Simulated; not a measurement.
# Structure of CaS

Oldhamite (CaS), cubic, space group Fm3̄m (No. 225); a = 5.634 Å. This is the relaxed structure, by PBE with D3(BJ) dispersion.

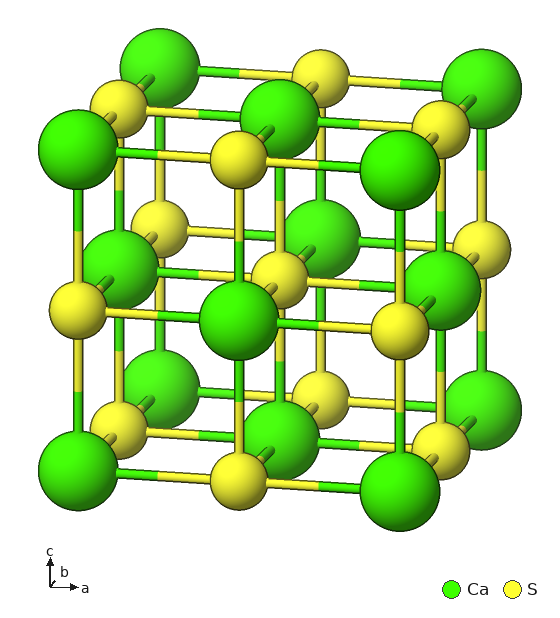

An atom on a face belongs half to this cell, one on an edge a quarter and one at a corner an eighth, since the neighbouring cells share it. That gives:

```
element        place  drawn  share of each  atoms
     Ca  at a corner      8            1/8      1
     Ca    on a face      6            1/2      3
      S   on an edge     12            1/4      3
      S       inside      1              1      1
```

So the cell holds 4 Ca and 4 S, which is four formula units of CaS.

Its volume is 178.84 Å³ and the atoms in it weigh 288.55 u, so the density is 288.55 × 1.6605 / 178.84 = 2.68 g/cm³.

The run (cell relaxation, PBE+D3(BJ), CaS, 2 atoms, k-mesh 8×8×8, cutoff 420 eV) took 1.4 s on 4 threads of Intel Xeon Platinum 8488C (Sapphire Rapids), shared host.
